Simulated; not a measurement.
**Where Ca_Mg (site 1) puts its levels in the gap of CaMg3Si4O12 (C2)**

Charge states of Ca_Mg (site 1) in CaMg3Si4O12 (C2), set against the band edges. Model: a cell of 80 host atoms with 1 Mg taken out and 1 Ca put in.

Program: an electronic-structure code. Level of theory: place-levels on PBEsol runs: charge-transition levels and formation energies with image-charge correction and potential alignment at the atomic sites. Results are calculated unless marked as measured.

### 1. Starting point

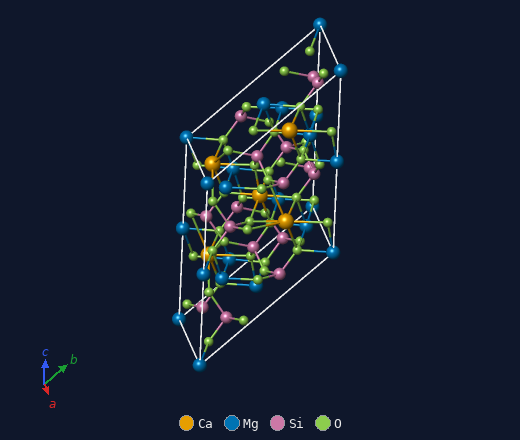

Start, viewed slightly off an axis; calcium orange, magnesium blue, silicon pink, oxygen green. Bonds to atoms that aren't drawn are left out. Some periodic images of atoms are drawn too.

The cell holds 80 atoms: 5 Ca, 11 Mg, 16 Si and 48 O. Cell: a = 10.321 Å, b = 9.607 Å, c = 13.176 Å, α = 51.0°, β = 61.9°, γ = 82.7°. It derives from CaMg3Si4O12 (space group C2). Nearest the centre at fractional (0.548, 0.452, 0.548): Ca12 at 0.00 Å, O64 at 2.02 Å, O60 at 2.02 Å, O35 at 2.07 Å, O38 at 2.07 Å, O46 at 2.16 Å, O43 at 2.16 Å, Mg6 at 3.11 Å.

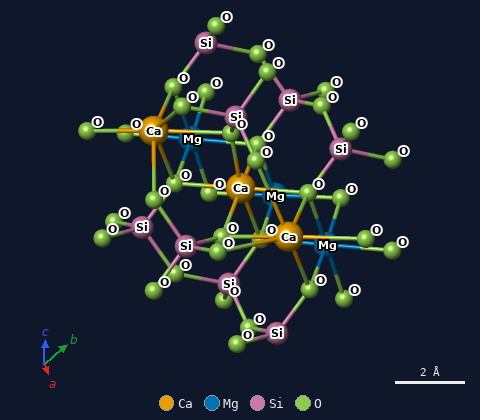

The atoms within 5 Å of the centre.

Screening for the image-charge correction: ε∞ = principal values (2.94, 2.96, 3.04), ε0 = principal values (7.02, 8.02, 8.51), from a response run on this crystal (DFPT, PBEsol) at that run's own cell.

The cell's shortest repeat is 9.6 Å.

### 2. Charge states

Levels follow from differences of total energies between charge states, each relaxed by itself.

Random displacements of about 0.05 Å break the site symmetry at the start, so that the relaxation can reach a distorted minimum if there is one. Forces are taken at one point at (¼, ¼, ¼). The cell holds 1 electron more than the neutral one, with a uniform background that keeps it neutral on the whole. The electron count is odd, so at least one spin is unpaired; this run locks the moment at 1 μB.

The sampling was tested on the host first: at the k-points planned (1x1x1 shifted 0.25 0.25 0.25) its energy lies 0.001 eV an atom from the dense-mesh value, under the bound of 0.02 eV set for this test; that bounds the host's error, not the defect's.

One state's input; the others differ in charge, spin, start and seed, and in occupations where the table says so.

Input file qm1_M1.relax/input.yaml:

```yaml
crystal:
  lattice:
    - [-1.56522574, 8.88673613, 5.01060885]
    - [8.16220748, 0.0, 5.06687067]
    - [9.72743322, 8.88673613, 0.05626182]
  atoms:
    - { symbol: Ca, position: [0.40057932, 0.09942068, 0.40057932] }
    - { symbol: Ca, position: [0.40057932, 0.09942068, 0.90057932] }
    - { symbol: Ca, position: [0.90057932, 0.59942068, 0.40057932] }
[... 2 atom lines left out ...]
    - { symbol: Mg, position: [0.20434025, 0.29565975, 0.70434025] }
    - { symbol: Mg, position: [0.70434025, 0.79565975, 0.20434025] }
[... 4 atom lines left out ...]
    - { symbol: Mg, position: [0.54814516, 0.45185484, 0.54814516] }
    - { symbol: Mg, position: [0.37229638, 0.62770362, 0.37229638] }
[... 5 atom lines left out ...]
    - { symbol: Si, position: [0.64703778, 0.84875196, 0.44414835] }
[... 2 atom lines left out ...]
    - { symbol: Si, position: [0.44414835, 0.06006191, 0.64703778] }
[... 4 atom lines left out ...]
    - { symbol: Si, position: [0.60340743, 0.40791398, 0.30247224] }
    - { symbol: Si, position: [0.60340743, 0.40791398, 0.80247224] }
[... 1 atom line left out ...]
    - { symbol: Si, position: [0.30247224, 0.68620635, 0.60340743] }
[... 1 atom line left out ...]
    - { symbol: Si, position: [0.80247224, 0.18620635, 0.60340743] }
[... 2 atom lines left out ...]
    - { symbol: O, position: [0.68391684, 0.7127018, 0.4063647] }
[... 2 atom lines left out ...]
    - { symbol: O, position: [0.4063647, 0.19701666, 0.68391684] }
[... 4 atom lines left out ...]
    - { symbol: O, position: [0.56554872, 0.54019463, 0.3446763] }
[... 2 atom lines left out ...]
    - { symbol: O, position: [0.3446763, 0.54958035, 0.56554872] }
[... 13 atom lines left out ...]
    - { symbol: O, position: [0.51344268, 0.40595329, 0.73249688] }
[... 3 atom lines left out ...]
    - { symbol: O, position: [0.73249688, 0.34810715, 0.51344268] }
[... 1 atom line left out ...]
    - { symbol: O, position: [0.45978569, 0.79368823, 0.55974129] }
[... 4 atom lines left out ...]
    - { symbol: O, position: [0.55974129, 0.18678478, 0.45978569] }
[... 8 atom lines left out ...]
    - { symbol: O, position: [0.6809872, 0.06410919, 0.78693546] }
  supercell: [1, 1, 1]
  defects: [{ substitution: { at: 11, symbol: Ca } }]
total_charge: -1
basis:
  ecutwfc: 420
  xc_grid: 2
hamiltonian:
  xc: pbesol
kpoints:
  mp_grid: { grid: [1, 1, 1], shift: [0.25, 0.25, 0.25] }
magnetization:
  spin_polarized: true
  initial_magnetization: 1
  spin_locking: { lock_magnetization: hard }
scf:
  occupations: { method: fixed }
  max_iter: 60
output:
  forces: true
  charged_corrections:
    epsilon: [[2.95, 0.0, 0.03], [0.0, 2.96, 0.0], [0.03, 0.0, 3.03]]
    static_epsilon: [[8.32, 0.0, -0.49], [0.0, 8.02, 0.0], [-0.49, 0.0, 7.21]]
relax:
  f_tol: 0.02
  max_steps: 80
  random_displacement: { amplitude: 0.05, seed: 351 }
checkpoint:
  write: "../qm1_M1.relax.run"
  compress: false
  write_wavefunctions: true
  write_every: 100000
```

Started as:

```bash
$ dft run input.yaml --threads 4 --pin off --max-ram 7536MiB --backend cpu --events-out ev --progress --plain --runs-dir out
```

The relaxed structure is kept and the sampling changed to a 2×2×2 shifted mesh.

The run of this state that the levels use, under PBEsol:

Input file qm1_M1.point/input.yaml:

```yaml
crystal:
  checkpoint: "../qm1_M1.relax.run"
  host: checkpoint
total_charge: -1
basis:
  ecutwfc: 420
  xc_grid: 2
hamiltonian:
  xc: pbesol
kpoints:
  mp_grid: { grid: [2, 2, 2], shift: [0.5, 0.5, 0.5] }
magnetization:
  spin_polarized: true
  initial_magnetization: 1
  spin_locking: { lock_magnetization: hard }
scf:
  occupations: { method: fermi_dirac, width: 0.01 }
  max_iter: 60
output:
  forces: true
  eigenvalues: true
  charged_corrections:
    epsilon: [[2.95, 0.0, 0.03], [0.0, 2.96, 0.0], [0.03, 0.0, 3.03]]
    static_epsilon: [[8.32, 0.0, -0.49], [0.0, 8.02, 0.0], [-0.49, 0.0, 7.21]]
    defect_position: [0.548145, 0.451855, 0.548145]
  eigenstates: { localisation: true }
  populations: true
  efg: {}
  band_densities: [{ bands: [v1, v1] }, { bands: [c1, c1] }]
  write_density: true
  write_potential: true
  volumetric_format: npy
checkpoint:
  read: "../qm1_M1.relax.run"
  write: "../qm1_M1.point.run"
  compress: false
  write_wavefunctions: false
  write_every: 100000
```

Relaxations under PBEsol at one point at (¼, ¼, ¼); times on 4 threads of Arm Neoverse V2, shared host:

```csv
charge,moment (μB),occupations,outcome,steps,largest displacement against the far atoms (Å),time
−1,1,fixed,converged,7,0.18,2.8 min
0,0,fixed,converged,6,0.18,72 s
+1,1,fixed,converged,6,0.19,4.6 min
```

Single points under PBEsol at a 2×2×2 shifted mesh; times on 4 threads of Arm Neoverse V2, shared host:

```csv
charge,moment (μB),occupations,outcome,time
−1,1,fermi-dirac,converged,4.3 min
0,0,fermi-dirac,converged,89 s
+1,1,fermi-dirac,converged,4.1 min
```

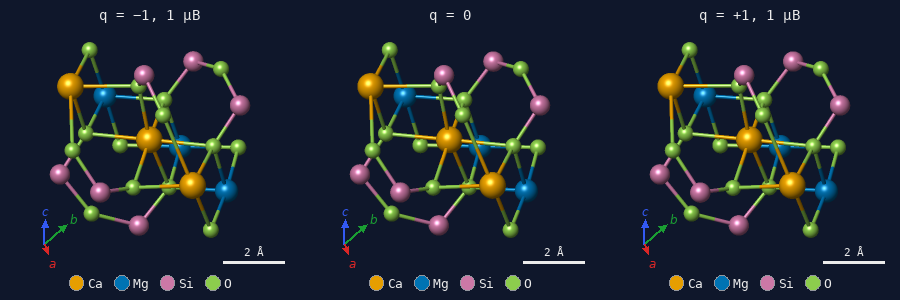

The structures near the centre after relaxation with PBEsol, by charge.

Distances (Å) from Ca12 to the nearest atoms after relaxation with PBEsol:

```csv
charge,moment (μB),1.,2.,3.,4.,5.,6.
−1,1,O 2.18,O 2.18,O 2.23,O 2.23,O 2.30,O 2.30
0,0,O 2.18,O 2.18,O 2.23,O 2.23,O 2.31,O 2.31
+1,1,O 2.19,O 2.19,O 2.24,O 2.24,O 2.30,O 2.30
```

### 3. Placing the levels, PBEsol

A charged cell interacts with its images and the background, and its potential has another zero than the host's. place-levels removes the first by a point-charge model, screened by the static dielectric constant since the ions have relaxed around the charge, and the second by comparing potentials at atoms far from the defect.

The host is a run of the defect-free crystal in the same cutoffs, grids and k-points, so that basis and sampling errors cancel in part in the differences. Its band edges come from a run of the primitive cell that searches the zone for them. The host is run in a cell of 40 atoms on a matching mesh. Chemical potentials are energies per atom of Mg (hcp) and Ca (fcc), run with the same functional and cutoff.

Input file levels.point.yaml:

```yaml
host:
  run: host.point.run
  levels_from: { run: edges.point.run }
states: [qm1_M1.point.run, q0.point.run, qp1_M1.point.run]
geometry_from:
  qm1_M1.point.run: qm1_M1.relax.run
  q0.point.run: q0.relax.run
  qp1_M1.point.run: qp1_M1.relax.run
  host.point.run: host.relax.run
chemical_potentials:
  Mg:
    energy: -1912.053531
    dataset: "<sha256 of the dataset>"
  Ca:
    energy: -1793.730512
    dataset: <sha256 of the dataset>
epsilon:
  - [2.95, 0.0, 0.03]
  - [0.0, 2.96, 0.0]
  - [0.03, 0.0, 3.03]
static_epsilon:
  - [8.32, 0.0, -0.49]
  - [0.0, 8.02, 0.0]
  - [-0.49, 0.0, 7.21]
vertical:
  - { from: qm1_M1.point.run, to: qm1_M1.point_neutral.run }
  - { from: qp1_M1.point.run, to: qp1_M1.point_neutral.run }
```

Started as:

```bash
$ dft place-levels levels.point.yaml -- --threads 4 --pin off --max-ram 7536MiB
```

Numbers of over 12 decimals in the logs are rounded to 6 here.

Log:

```text
[... repeated set-up lines and file paths are left out, and long positions are rounded to six places ...]
(+1/0) 0.000 eV above the valence edge (-0.193 eV without the band-filling correction), 4.794 eV under the conduction edge
(0/-1) 4.846 eV above the valence edge (+5.614 eV without the band-filling correction), in the conduction band
formation energy of charge +1: -0.206 eV with the Fermi level at the valence edge
formation energy of charge 0: -0.206 eV with the Fermi level at the valence edge
formation energy of charge -1: +4.640 eV with the Fermi level at the valence edge
vertical -1 to 0: no energy, since no alignment is typed
  the change from vertical[0].from (qm1_M1.point.run) to vertical[0].to (qm1_M1.point_neutral.run): by its potential at epsilon [[2.95, 0, 0.03], [0, 2.96, 0], [0.03, 0, 3.03]] it is spread over the cell along a vector, with an rms radius of about 6.9 Å (4.3 [...]
vertical +1 to 0: no energy, since no alignment is typed
  the change from vertical[1].from (qp1_M1.point.run) to vertical[1].to (qp1_M1.point_neutral.run): by its potential at epsilon [[2.95, 0, 0.03], [0, 2.96, 0], [0.03, 0, 3.03]] it stands at 0.159 0.870 0.153, with an rms radius of about 4.9 Å (3.0 2.3 3.0 Å [...]
  edges by pbesol of host.levels_from (edges.point.run), its mesh sampled to repeats of 31.50 Å (the valence edge +0.015 eV and the conduction edge -0.376 eV from those of the host's own run), gap 4.794 eV; the host is sampled to repeats of 20.64 Å
  the defect's cells are sampled to repeats of 20.64 Å, like sampling
  charge +1: -66982.8093 eV with its correction of +0.272 eV, at epsilon [[8.32, 0, -0.49], [0, 8.02, 0], [-0.49, 0, 7.21]], aligned at sites: -0.0059 eV, mean over 40 atomic sites at or beyond 4.80 Å from the defect at [0.5481, 0.4519, 0.5481], with [...]
  states[2] (qp1_M1.point.run): levels filled in part (TS 0.006 eV): its energy is of no whole electron's
  charge 0: +0.000 eV for its dipole among its images, +0.000 omitted
  charge -1: -66966.0316 eV with its correction of +0.063 eV, at epsilon [[8.32, 0, -0.49], [0, 8.02, 0], [-0.49, 0, 7.21]], aligned at sites: +0.2140 eV, mean over 40 atomic sites at or beyond 4.80 Å from the defect at [0.5481, 0.4519, 0.5481], with [...]
  of states[2] (qp1_M1.point.run): it parts from the run at its places by a charge that spreads by about 3 Å along one vector (1.5 Å or more is wide), by its potential at epsilon [[2.95, 0, 0.03], [0, 2.96, 0], [0.03, 0, 3.03]], taken for that of held ions [...]
  of states[0] (qm1_M1.point.run): it parts from the run at its places by a charge that spreads by about 4.3 Å along one vector (1.5 Å or more is wide), by its potential at epsilon [[2.95, 0, 0.03], [0, 2.96, 0], [0.03, 0, 3.03]], taken for that of held ions [...]
  of vertical[0].from (qm1_M1.point.run): its moments are held at its close (magnetization.spin_locking), by a field of 0.210 eV a Bohr magneton, and its energy and levels are of the state that this holds: a run that lets them go can end lower; [...]
  vertical[1].from (qp1_M1.point.run): levels filled in part (TS 0.006 eV): its energy is of no whole electron's
  of vertical[1].from (qp1_M1.point.run): it parts from the run at its places by a charge that spreads by about 3 Å along one vector (1.5 Å or more is wide), by its potential at epsilon [[2.95, 0, 0.03], [0, 2.96, 0], [0.03, 0, 3.03]], taken for that of held [...]
```

Run time: 0.35 s. Hardware: 4 threads of Arm Neoverse V2, shared host.

Levels between the charges placed, in eV above the valence top:

```csv
,gap (eV),(+1/0),(0/−1)
PBEsol,4.79,0.00,4.85
```

Corrections by state:

```csv
charge,moment (μB),image terms and alignment (eV),band filling (eV),ε used,"over the lowest of its charge, as the program ranks them, band filling apart (eV)"
+1,1.0,0.272,-0.193,"principal values (7.02, 8.02, 8.51)",0.000
0,0.0,0.000,-,-,0.000
−1,1.0,0.063,-0.768,"principal values (7.02, 8.02, 8.51)",0.000
```

The charged structures listed were also run neutral, and place-levels reads from each pair, by the potential or the spins, how wide the charge is by which they differ; that can be the carrier of either run.

```csv
charge,rms radius (Å),spread where it is widest against the cell (Å),wide from (Å),reading
+1,4.9,3.03,1.53,wide
−1,6.9,4.26,1.53,wide
```

The neutral runs of these pairs need not share the spin of the lowest neutral state, and very wide values only mean spread over the cell.

From the program's caveats on the states, each cut to its opening words:

- charge +1 (1 μB): it parts from the run at its places by a charge that spreads by about 3 Å along one vector (1.5 Å or more is wide), by its potential at epsilon [[2.95, 0, [...]
- charge +1 (1 μB): a band-filling correction moves a carrier to the host's band edge, which changes its energy by -0.193 eV
- charge −1 (1 μB): it parts from the run at its places by a charge that spreads by about 4.3 Å along one vector (1.5 Å or more is wide), by its potential at epsilon [[2.95, 0, [...]
- charge −1 (1 μB): a band-filling correction moves a carrier to the host's band edge, which changes its energy by -0.768 eV
- charge −1 (1 μB): its moments are held at its close (magnetization.spin_locking), by a field of 0.210 eV a Bohr magneton, and its energy and levels are of the state that this [...]

Formation energies (eV), elemental references (Δμ(Mg) = 0.00 eV, Δμ(Ca) = 0.00 eV):

```csv
charge,Fermi level at the valence top,at the conduction bottom
+1,-0.21,4.59
0,-0.21,-0.21
−1,4.64,-0.15
```

The charge transition levels (eV, zero at the valence-band top of the host):

```csv
,conduction bottom,valence top
Ca_Mg1,4.79,0.00
```

```csv
,level,energy (eV)
Ca_Mg1,(+1/0),0.00
Ca_Mg1,(0/−1),4.85
```

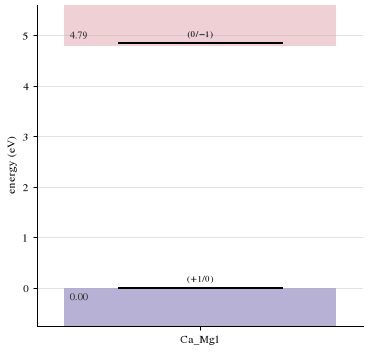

Charge transition levels. Shaded: valence and conduction bands.

### 4. The same at the relaxations' own k-points

The relaxations' own energies give the levels at their sampling, for comparison.

Input file levels.relax_mesh.yaml:

```yaml
host:
  run: host.relax.run
  levels_from: { run: edges.relax.run }
states: [qm1_M1.relax.run, q0.relax.run, qp1_M1.relax.run]
chemical_potentials:
  Mg:
    energy: -1912.053531
    dataset: "<sha256 of the dataset>"
  Ca:
    energy: -1793.730512
    dataset: <sha256 of the dataset>
```

Started as:

```bash
$ dft place-levels levels.relax_mesh.yaml -- --threads 4 --pin off --max-ram 7536MiB
```

Log:

```text
[...]
formation energy of charge +1: -0.206 eV with the Fermi level at the valence edge
formation energy of charge 0: -0.206 eV with the Fermi level at the valence edge
formation energy of charge -1: +4.640 eV with the Fermi level at the valence edge
  edges by pbesol of host.levels_from (edges.relax.run), its mesh sampled to repeats of 31.50 Å (the valence edge +0.022 eV and the conduction edge -0.376 eV from those of the host's own run), gap 4.794 eV; the host is sampled to repeats of 10.32 Å
[... the lines on each state left out ...]
```

Elapsed: 0.12 s, on 4 threads.

Levels between neighbouring charges, in eV above the valence top:

```csv
,gap (eV),(+1/0),(0/−1)
"one point at (¼, ¼, ¼)",4.79,0.00,4.85
a 2×2×2 shifted mesh,4.79,0.00,4.85
```

Going from one point at (¼, ¼, ¼) to a 2×2×2 shifted mesh moves formation energies against the elements by up to 0.00 eV; band-filling terms, which differ between samplings, are in these energies.

### 5. What a wrong or other choice does

In this try the input is made faulty on purpose, to show what that does.

Another version of the file is tried.

levels.try0.yaml is levels.point.yaml with these lines changed:

```diff
-  run: host.point.run
+  run: qm1_M1.point.run
```

Started as:

```bash
$ dft place-levels levels.try0.yaml -- --threads 4 --pin off --max-ram 7536MiB
```

Log:

```text
Error: geometry_from (host.point.run): no state or end of a change is of that run, nor, for geometry_from, the host
```

Elapsed: 0.01 s, on 4 threads of Arm Neoverse V2, shared host.

The change: a defect cell named as host.

The command refused this file.

### 6. Summary of results

| Item | Value |
| --- | --- |
| gap of the host | 4.79 eV (PBEsol) |
| level (plus 1/0) | 0.00 eV above the valence top (-0.19 eV above the valence top without the band-filling term) |
| level (0/minus 1) | 4.85 eV above the valence top, past the conduction bottom (5.61 eV above the valence top without the band-filling term) |
| lowest of the charges placed, just above the valence top (0.02 eV) | 0 |
| lowest of the charges placed, just below the conduction bottom (0.02 eV) | 0 |
| lowest formation energy at mid-gap of the charges run, elemental references | -0.21 eV |

**Reading.** Of the charges placed (−1, 0 and +1), 0 is the lowest from 0.02 eV above the valence top to 0.02 eV below the conduction bottom, a gap of 4.79 eV. States placed: +1 at 1 μB; 0 at 0 μB; −1 at 1 μB. Other spin states or structures, where not listed, weren't placed. The program finds carriers beyond a band edge of the host and adds a band-filling term at charge −1 (-0.77 eV) and +1 (-0.19 eV); steps to such a charge show no bound level, and a defect level inside a band would be read the same way. The lowest formation energy (elemental references) is negative across the gap, so the defect would form by itself: these chemical potentials lie beyond what competing compounds allow, or the host is unstable against it. Going from one point at (¼, ¼, ¼) to a 2×2×2 shifted mesh moves formation energies against the elements by up to 0.00 eV; band-filling terms, which differ between samplings, are in these energies. Keep in mind: PBEsol makes the gap too small and tends to spread out bound carriers; where a gas molecule sets a chemical potential or the host's formation energy, its binding is uncorrected.

[Logs are printed without paths, hosts, clocks, repeated set-up lines and the standing remarks that a program may print on its own settings, such as how far it seeks lower states.]

[Hosts, paths, dates, database ids (printed as entryN), source tags and the programs' standing remarks are cut or masked in the printed files.]

[Where a table of states has a column of steps, it counts the stored structures, which are thinned; the runs took as many ionic steps or more.]

[A defect's name tells the site on which it was built; relaxed atoms can leave that site.]

[For some hosts the program warned that the k-mesh of the response run may be too coarse for force constants and the static dielectric constant; such warnings are not shown here.]
